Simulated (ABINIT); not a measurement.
# How CdI2 absorbs and reflects light

Wanted: where CdI2 starts to absorb, how strongly, and its refractive index. The cell comes from an older database entry, whose edges can differ from later determinations, mostly by under a per cent.

Method: DFT, PBE, plane waves with norm-conserving potentials (PseudoDojo 0.4.1), scalar-relativistic, independent-particle linear optical response without local fields, in ABINIT 10.8.3.

## 1. Set-up

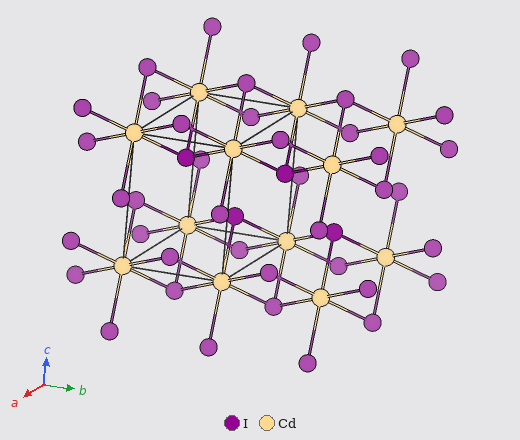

The starting structure, seen from a free direction (iodine purple, cadmium orange). 1×2×1 cells are drawn. Some periodic images of atoms are drawn too.

## 2. Ground state, bands and velocity matrix elements

First the ground state: is it a metal or has it a gap?

This step: DFT, PBE, plane waves with norm-conserving potentials (PseudoDojo 0.4.1), scalar-relativistic, ground state, bands at fixed density and velocity matrix elements (ABINIT 10.8.3).

Input file run.abi:

```
# ground state, bands on a dense mesh, and the derivatives d/dk of the wave functions
ndtset 3

ngkpt1 6 6 4
shiftk1 0.0 0.0 0.0
tolvrs1 1.0d-12
nband1 21
prtden1 1

iscf2 -2
getden2 1
ngkpt2 9 9 5
shiftk2 0.0 0.0 0.0
kptopt2 1
nband2 49
nbdbuf2 4
tolwfr2 1.0d-14

optdriver3 8
wfk_task3 "wfk_ddk"
prtevk3 1
getwfk3 2
getden3 1
iscf3 -2
ngkpt3 9 9 5
shiftk3 0.0 0.0 0.0
kptopt3 1
nband3 49

nshiftk 1
occopt 3
tsmear 0.001837
ecut 45.0
nstep 80
iomode 3
chksymbreak 0
chkprim 0
chksymtnons 0
acell 3*1.0 Angstrom
rprim
  4.244000000000 0.000000000000 0.000000000000
  -2.122000000000 3.675411813700 0.000000000000
  0.000000000000 0.000000000000 6.859000000000
natom 3
ntypat 2
znucl 53 48
typat 1 1 2
xred
  0.666666666700 0.333333333300 0.750800000000
  0.333333333300 0.666666666700 0.249200000000
  0.000000000000 0.000000000000 0.000000000000
pseudos "I.upf, Cd.upf"
```

The run is started by

```sh
> mpirun -n 4 abinit run.abi
```

Numbers of over 12 decimals in the logs are rounded to 6 here.

Log:

```text
DATASET    1 : space group P-3 m 1 (#164); Bravais hP (primitive hexag.)
 DATASET    2 : space group P-3 m 1 (#164); Bravais hP (primitive hexag.)
 DATASET    3 : space group P-3 m 1 (#164); Bravais hP (primitive hexag.)
            ngfft          50      50      80
                         0.01389    0.01389    0.04167    0.04167    0.04167    0.04167
                         0.04167    0.08333    0.08333    0.08333    0.02778    0.00694
                         0.04167    0.04167    0.02083    0.04167    0.08333    0.01389
                         0.02963    0.02963    0.01481    0.01481    0.02963    0.00494
                         0.00494    0.01481    0.01481    0.01481    0.01481    0.01481
                         0.01481    0.01481    0.01481    0.02963    0.02963    0.02963
                         0.02963    0.02963    0.02963    0.02963    0.02963    0.02963
                         0.00988    0.00494    0.01481    0.01481    0.01481    0.01481
                         0.01481    0.01481    0.01481    0.01481    0.02963    0.02963
                         0.02963    0.02963    0.02963    0.02963    0.02963    0.02963
                         0.02963    0.02963    0.01481    0.01481    0.02963    0.00494
                         0.00494    0.01481    0.01481    0.01481    0.01481    0.01481
                         0.01481    0.01481    0.01481    0.02963    0.02963    0.02963
                         0.02963    0.02963    0.02963    0.02963    0.02963    0.02963
                         0.00988    0.00494    0.01481    0.01481    0.01481    0.01481
                         0.01481    0.01481    0.01481    0.01481    0.02963    0.02963
[...]
== DATASET  1 ==================================================================
 Real(R)+Recip(G) space primitive vectors, cartesian coordinates (Bohr,Bohr^-1):
 R(1)=  8.0199977  0.0000000  0.0000000  G(1)=  0.1246883  0.0719888  0.0000000
 R(2)= -4.0099988  6.9455217  0.0000000  G(2)=  0.0000000  0.1439777  0.0000000
 R(3)=  0.0000000  0.0000000 12.9616315  G(3)=  0.0000000  0.0000000  0.0771508
 Unit cell volume ucvol=  7.2200264E+02 bohr^3
 Angles (23,13,12)=  9.00000000E+01  9.00000000E+01  1.20000000E+02 degrees
 getcut: wavevector=  0.0000  0.0000  0.0000  ngfft=  50  50  80
     iter   Etot(hartree)      deltaE(h)  residm     vres2
 ETOT  1  -195.43890451763    -1.954E+02 1.732E+00 3.464E+04
 ETOT  2  -197.37976086407    -1.941E+00 3.073E-01 4.621E+04
 ETOT  3  -200.72828936366    -3.349E+00 1.826E-01 6.795E+03
 ETOT  4  -201.09174008403    -3.635E-01 2.219E-02 2.539E+03
 ETOT  5  -201.20824586954    -1.165E-01 8.919E-03 8.600E+02
 ETOT  6  -201.25402783908    -4.578E-02 2.866E-02 2.489E+02
 ETOT  7  -201.26308095874    -9.053E-03 4.219E-03 1.112E+02
 ETOT  8  -201.26956529482    -6.484E-03 7.491E-03 2.190E+01
 ETOT  9  -201.27086924003    -1.304E-03 7.997E-03 3.000E+00
 ETOT 10  -201.27108144017    -2.122E-04 1.000E-02 1.992E-04
 ETOT 11  -201.27108181144    -3.713E-07 2.826E-03 5.125E-05
 ETOT 12  -201.27108181984    -8.401E-09 2.386E-03 7.342E-05
 ETOT 13  -201.27108183163    -1.179E-08 1.088E-03 3.217E-06
 ETOT 14  -201.27108183236    -7.277E-10 5.796E-04 2.469E-08
 ETOT 15  -201.27108183237    -1.501E-11 3.713E-04 2.003E-09
 ETOT 16  -201.27108183237    -1.904E-12 1.657E-04 1.309E-10
 ETOT 17  -201.27108183239    -1.390E-11 1.524E-04 3.112E-11
 ETOT 18  -201.27108183238     1.194E-11 7.615E-05 2.666E-12
 ETOT 19  -201.27108183238    -4.604E-12 1.356E-04 3.748E-14
 At SCF step   19       vres2   =  3.75E-14 < tolvrs=  1.00E-12 =>converged.
 Cartesian components of stress tensor (hartree/bohr^3)
  sigma(1 1)= -5.15548397E-05  sigma(3 2)=  0.00000000E+00
  sigma(2 2)= -5.15548397E-05  sigma(3 1)=  0.00000000E+00
  sigma(3 3)= -5.19970902E-05  sigma(2 1)=  0.00000000E+00
 Mean square residual over all n,k,spin=   39.015E-08; max=  13.557E-05
 Fermi (or HOMO) energy (hartree) =   0.13423   Average Vxc (hartree)=  -0.31901
 Eigenvalues (hartree) for nkpt=  24  k points:
 kpt#   1, nband= 21, wtk=  0.00694, kpt=  0.0000  0.0000  0.0000 (reduced coord)
  -3.64185   -2.21102   -2.21102   -2.21084   -0.35636   -0.33025   -0.18965   -0.18965
  -0.18536   -0.18227   -0.18227   -0.04828    0.07781    0.07781    0.08347    0.08347
   0.08434    0.18073    0.25331    0.32336    0.32336
   2.00000    2.00000    2.00000    2.00000    2.00000    2.00000    2.00000    2.00000
   2.00000    2.00000    2.00000    2.00000    2.00000    2.00000    2.00000    2.00000
   2.00000    0.00000    0.00000    0.00000    0.00000
kinetic             :  6.78780216449799E+01
hartree             :  8.64725848853604E+01
xc                  : -3.21968383071255E+01
Ewald energy        : -8.96367172708644E+01
psp_core            :  2.89637835922265E+00
local_psp           : -2.44752498040786E+02
non_local_psp       :  8.06798689683293E+00
internal            : -2.01271081832380E+02
'-kT*entropy'       : -4.35514093436233E-13
total_energy        : -2.01271081832380E+02
total_energy_eV     : -5.47686514788735E+03
 Cartesian components of stress tensor (hartree/bohr^3)
  sigma(1 1)= -5.15548397E-05  sigma(3 2)=  0.00000000E+00
  sigma(2 2)= -5.15548397E-05  sigma(3 1)=  0.00000000E+00
  sigma(3 3)= -5.19970902E-05  sigma(2 1)=  0.00000000E+00
-Cartesian components of stress tensor (GPa)         [Pressure=  1.5211E+00 GPa]
== DATASET  2 ==================================================================
 Real(R)+Recip(G) space primitive vectors, cartesian coordinates (Bohr,Bohr^-1):
 R(1)=  8.0199977  0.0000000  0.0000000  G(1)=  0.1246883  0.0719888  0.0000000
 R(2)= -4.0099988  6.9455217  0.0000000  G(2)=  0.0000000  0.1439777  0.0000000
 R(3)=  0.0000000  0.0000000 12.9616315  G(3)=  0.0000000  0.0000000  0.0771508
 Unit cell volume ucvol=  7.2200264E+02 bohr^3
 Angles (23,13,12)=  9.00000000E+01  9.00000000E+01  1.20000000E+02 degrees
 getcut: wavevector=  0.0000  0.0000  0.0000  ngfft=  50  50  80
 Mean square residual over all n,k,spin=   52.780E-16; max=  99.857E-16
 Eigenvalues (hartree) for nkpt=  50  k points:
 kpt#   1, nband= 49, wtk=  0.00247, kpt=  0.0000  0.0000  0.0000 (reduced coord)
  -3.64185   -2.21102   -2.21102   -2.21084   -0.35636   -0.33025   -0.18965   -0.18965
  -0.18536   -0.18227   -0.18227   -0.04828    0.07781    0.07781    0.08347    0.08347
   0.08434    0.18073    0.25331    0.32336    0.32336    0.39954    0.42456    0.42887
   0.42887    0.46560    0.46560    0.46742    0.48060    0.48060    0.50940    0.51568
   0.68609    0.69689    0.69689    0.73734    0.73734    0.73785    0.77892    0.77892
   0.79776    0.79776    0.82327    0.91127    0.97430    0.98199    0.98783    1.03153
== DATASET  3 ==================================================================
            ngfft          50      50      80
[...]
0.02963    0.02963    0.02963    0.02963    0.02963    0.02963
                         0.02963    0.02963    0.01481    0.01481    0.02963    0.00494
                         0.00494    0.01481    0.01481    0.01481    0.01481    0.01481
                         0.01481    0.01481    0.01481    0.02963    0.02963    0.02963
                         0.02963    0.02963    0.02963    0.02963    0.02963    0.02963
                         0.00988    0.00494    0.01481    0.01481    0.01481    0.01481
                         0.01481    0.01481    0.01481    0.01481    0.02963    0.02963
                         0.02963    0.02963    0.02963    0.02963    0.02963    0.02963
[shortened to cell, iterations, levels, energies and stress; the echo of variables, forces, comments, warnings and credits are left out]
```

It took 7.9 min on 4 MPI ranks of Intel Xeon at 2.70GHz, shared host; peak memory 0.21 GiB.

Numbers from this step:

- total energy: -201.3 Ha
- gap on the k-mesh: 2.363 eV
- direct gap on the mesh: 2.623 eV

There is a gap, 2.36 eV on this mesh (points off the mesh can give less), so no carriers' term is needed.

## 3. Optical response

With the density converged, the vertical transitions are summed over the zone.

This step: DFT, PBE, plane waves with norm-conserving potentials (PseudoDojo 0.4.1), scalar-relativistic, independent-particle linear optical response without local fields (ABINIT 10.8.3).

Input file optic.abi:

```
&FILES
 ddkfile_1 = 'runo_DS3_1_EVK.nc',
 ddkfile_2 = 'runo_DS3_2_EVK.nc',
 ddkfile_3 = 'runo_DS3_3_EVK.nc',
 wfkfile = 'runo_DS2_WFK.nc'
/
&PARAMETERS
 broadening = 0.001470,
 domega = 0.0014700,
 maxomega = 0.58799,
 scissor = 0.0,
 tolerance = 0.002,
 nband_sum = 45
/
&COMPUTATIONS
 num_lin_comp = 2,
 lin_comp = 11, 33,
 num_nonlin_comp = 0,
 num_linel_comp = 0,
 num_nonlin2_comp = 0
/
```

The run is started by

```sh
> optic optic.abi
```

Log:

```text

 OPTIC has originally been developed by
 S. Sharma, J. K. Dewhurst and C. Ambrosch-Draxl, Phys. Rev. B 67, 165332 (2003), and
 S. Sharma and C. Ambrosch-Draxl, Physica Scripta T 109 (2004).

 rprimd(bohr)      =   8.02000   0.00000   0.00000
                      -4.01000   6.94552   0.00000
                       0.00000   0.00000  12.96163
 natom             =       3
 nkpt,mband        =      50      49
 ecut              =  45.00000 Ha
 newocc: new Fermi energy is       0.138424 , with nelect=     34.000000, Number of bisection calls: 6
 Fermi level: 3.7667  (eV)

 fermie            =   0.13842 Ha   3.76670 eV
 Scissor shift     =   0.00000 Ha
 Tolerance on closeness to singularities     =   0.00200 Ha
 Smearing factor      =   0.00147 Ha
 Will use the antiresonant approximation (meaning that the antiresonant terms are neglected)
 Will not perform the bands decomposition
 linear coeffs to be calculated :
 11 33
 non-linear coeffs to be calculated :

 electronic part of electro-optic coeffs to be calculated :

 non-linear coeffs (V2) to be calculated :

 linear optic matrix elements will be printed :0
 optic : Call pmat2cart
 No scissor shift to be applied. Returning to main optic routine.
 optic : Call linopt
  linopt            1           1
 calculated the component:           1           1   of dielectric function
  with broadening:         (0.000000,1.46999999999999995E-003)
 and scissors shift:   0.000000
 energy window:   126.082605      eV   4.633450      Ha
  linopt            3           3
 calculated the component:           3           3   of dielectric function
  with broadening:         (0.000000,1.46999999999999995E-003)
 and scissors shift:   0.000000
 energy window:   126.082605      eV   4.633450      Ha
 optic : Call nlinopt
 optic : Call linelop
 optic : Call nonlinopt

================================================================================

 Calculation completed.
-
program: optic
version: 10.8.3
start_datetime:
end_datetime:
overall_cpu_time:           0.4
overall_wall_time:           0.5
mpi_procs: 1
omp_threads: 1
...
```

Elapsed: 1.1 s, on 1 thread; peak memory 0.06 GiB.

Read-outs, printed or worked out from the files:

- electronic dielectric constant ε∞, mean over x, y and z (by symmetry where fewer were run): 5.946

The Im ε has structure finer than the step of the table below, so its rows give means over 0.5 eV, whole bins alone (the curve runs from 0.0400 to 15.9 eV). Peaks (eV: height): E ∥ x 3.92: 11.7, 4.60: 10.7, 5.16: 12.1, 5.52: 10.5, 5.80: 12.9, 6.52: 7.33, 8.08: 6.48; E ∥ z 3.48: 7.90, 5.52: 14.0, 5.64: 13.2, 5.84: 12.3, 6.00: 12.5, 6.24: 8.39, 6.72: 10.8.

Sum at mesh points, not converged in k; values under the direct gap are tails of Lorentzian lines. Im ε against photon energy; means over each step:

```
photon energy (eV)    E ∥ x    E ∥ z
               0.5  0.00811  0.00802
               1.0   0.0178   0.0178
               1.5   0.0318   0.0328
               2.0   0.0584   0.0654
               2.5    0.259    0.471
               3.0     1.60     3.15
               3.5     4.51     5.10
               4.0     8.35     4.64
               4.5     7.62     4.33
               5.0     6.91     4.17
               5.5     7.55     9.55
               6.0     8.38     8.74
               6.5     6.22     8.37
               7.0     5.52     7.72
               7.5     5.31     4.75
               8.0     5.43     3.98
               8.5     3.78     4.60
               9.0     2.99     3.05
               9.5     2.97     2.72
              10.0     2.10     2.05
              10.5     1.81     1.72
              11.0     1.50     1.74
              11.5     1.20     1.45
              12.0     1.16    0.974
              12.5     1.13     1.06
              13.0     1.12     1.17
              13.5    0.970     1.01
              14.0     1.17    0.983
              14.5    0.916    0.944
              15.0    0.581    0.784
              15.5    0.565    0.471
```

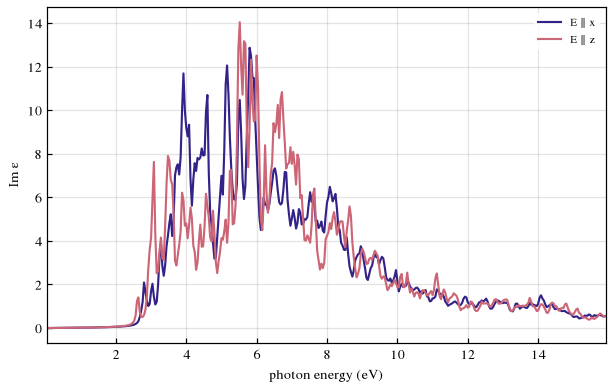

Im ε, plotted against photon energy.

The reflectivity at normal incidence has structure finer than the step of the table below, so its rows give means over 1 eV, whole bins alone (the curve runs from 0.0400 to 15.9 eV). Peaks (eV: height): E ∥ x 6.0: 48.5, 8.3: 47.7, 8.6: 49.5, 9.1: 44.7, 9.7: 46.9, 10.0: 46.9, 11.4: 42.6; E ∥ z 6.1: 47.8, 7.3: 51.6, 7.7: 50.2, 8.7: 51.6, 9.5: 48.6, 9.7: 49.2, 11.8: 49.1.

Sum at mesh points, not converged in k. The reflectivity at normal incidence by photon energy; means over each step:

```
photon energy (eV)  E ∥ x (%)  E ∥ z (%)
                 1       18.3       17.8
                 2       20.7       20.4
                 3       26.7       27.1
                 4       32.8       24.3
                 5       30.5       27.0
                 6       35.9       36.4
                 7       32.7       42.5
                 8       37.5       34.9
                 9       37.7       39.9
                10       39.6       39.8
                11       36.9       33.8
                12       28.2       32.7
                13       25.4       24.4
                14       23.4       23.4
                15       30.5       30.9
```

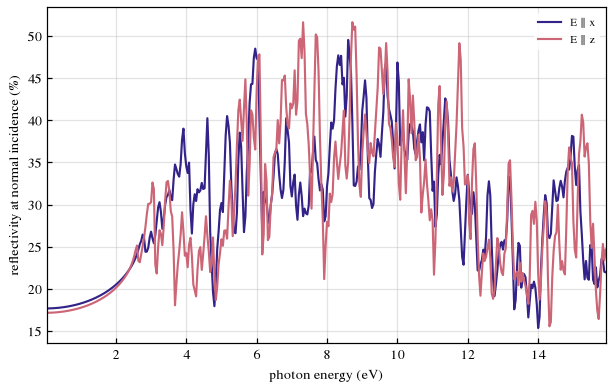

Reflectivity at normal incidence, plotted against photon energy.

The loss function −Im 1/ε at q → 0 has structure finer than the step of the table below, so its rows give means over 1 eV, whole bins alone (the curve runs from 0.0400 to 15.9 eV). Peaks (eV: height): E ∥ x 12.2: 0.941, 12.7: 1.04, 13.3: 1.24, 15.2: 2.01, 15.6: 1.87; E ∥ z 14.0: 1.21, 14.3: 1.40, 14.6: 1.16, 15.0: 1.39, 15.5: 2.34, 15.6: 2.36, 15.9: 1.84.

Sum at mesh points, not converged in k; values under the direct gap are tails of Lorentzian lines. The loss function −Im 1/ε at q → 0 by energy loss; means over each step:

```
energy loss (eV)    E ∥ x    E ∥ z
               1   4.6e-4   4.9e-4
               2  0.00123  0.00154
               3   0.0165   0.0307
               4   0.0640   0.0826
               5   0.0986   0.0655
               6    0.129    0.107
               7    0.180    0.131
               8    0.180    0.220
               9    0.272    0.237
              10    0.331    0.347
              11    0.482    0.485
              12    0.745    0.723
              13    0.869    0.861
              14    0.877    0.951
              15     1.36     1.20
```

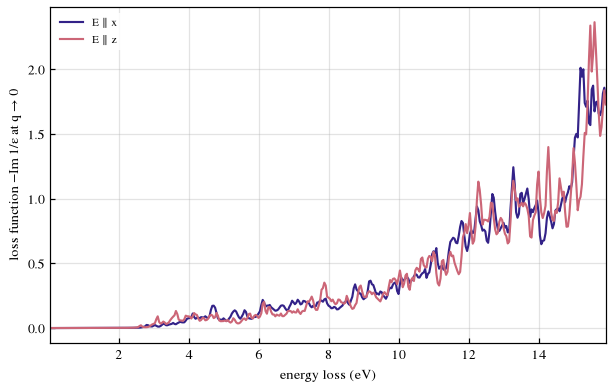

Loss function −Im 1/ε at q → 0, plotted against energy loss.

From ε follow the optical constants at some laser and lamp lines:

```
wavelength (nm)   n x    k x  R (%) x   1/α x   n z    k z  R (%) z   1/α z
           1550  2.48  0.003     18.0   45 µm  2.44  0.003     17.5   45 µm
           1064  2.51  0.004     18.5   20 µm  2.47  0.004     18.0   19 µm
            800  2.56  0.006     19.2  9.8 µm  2.53  0.007     18.7  9.4 µm
            450  3.10  0.186     26.3  193 nm  2.99  0.085     24.9  420 nm
            365  3.35  0.425     29.8   68 nm  3.29  0.694     30.3   42 nm
            308  2.89  1.546     34.0   16 nm  2.50  0.873     23.2   28 nm
            193  2.03  1.591     30.7  9.7 nm  2.48  1.483     30.7   10 nm
```

Below the direct gap, k and the depth come from the tails of the Lorentzian lines, not from transitions.

Rows near the edge hang on the gap, which this functional as a rule makes too small, and phonon-assisted absorption is left out.

## 4. What came out

| Property | Result |
| --- | --- |
| electronic dielectric constant ε∞, mean over x, y and z (by symmetry where fewer were run) (independent particles) | 5.95 |

At this level (PBE, independent particles) CdI2 has a mean ε∞ = 5.95 and n = 2.48 at 1550 nm (E ∥ x). On the mesh the gap is 2.36 eV and the least direct gap 2.62 eV, so on this mesh the band edges lie at different points. The static values by axis are 6.01 (x), 5.83 (z). Excitons and phonon-assisted transitions are missing, and so are local fields; PBE gaps are as a rule too small, which pulls the onset down and ε∞ up. Spin-orbit coupling is left out although heavy atoms are present. The sum runs over mesh points 0.19 Å⁻¹ apart with no interpolation, so peaks are partly noise of the mesh and static values carry its error.

[Logs are printed without paths, hosts, clocks, repeated set-up lines and the standing remarks that a program may print on its own settings, such as how far it seeks lower states.]

[Hosts, paths, dates, database ids (printed as entryN), source tags and the programs' standing remarks are cut or masked in the printed files.]
